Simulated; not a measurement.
# WSe₂: the dielectric function

WSe₂, hexagonal, space group P6₃/mmc (No. 194); a = 3.290 Å and c = 12.970 Å. The response was computed with r²SCAN, for independent particles, on a mesh of 9 × 9 × 2 k-points with the bands interpolated in between, with Gaussian lines of 0.17 eV full width.

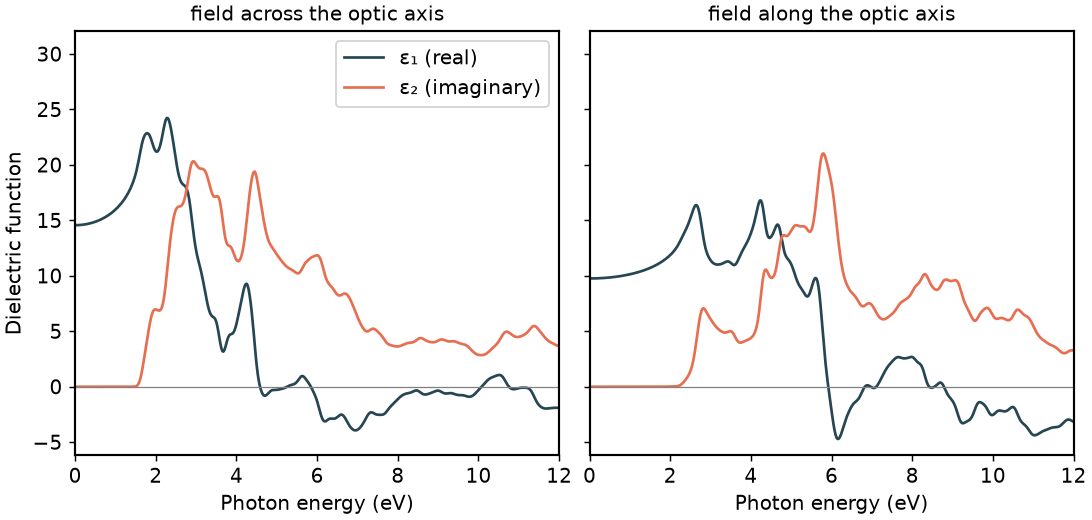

With the ions held still, the dielectric constant at zero frequency is 14.57 with the field across the optic axis; its root, 3.82, is the refractive index between the lattice vibrations and the gap. ε₂ is largest at 2.9 eV (20.3) and almost as large at 4.4 eV, with further clear peaks at 6.0 and 11.4 eV. ε₁ first turns negative at 4.6 eV. With the field along the optic axis, ε₁ starts from 9.76 (an index of 3.12). ε₂ is largest at 5.8 eV, where it reaches 21.0, with further clear peaks at 2.8 and 8.3 eV. ε₁ first turns negative at 5.9 eV. The smallest vertical gap is 1.65 eV.

Local fields are left out. The smallest gap of all, 1.10 eV, is indirect; the weak absorption that sets in there needs phonons and is missing here. Two errors of the gap work against each other: r²SCAN as a rule makes it too small, and leaving out spin–orbit coupling, which is sizeable for W, as a rule makes it too large.

Run time: 79 s on 4 threads of Intel Xeon Platinum 8375C at 2.90GHz (Ice Lake), shared host (SCF, optical response and bands, r2SCAN, WSe2, 6 atoms, k-mesh 8×8×2, cutoff 500 eV, dense mesh 9×9×2).
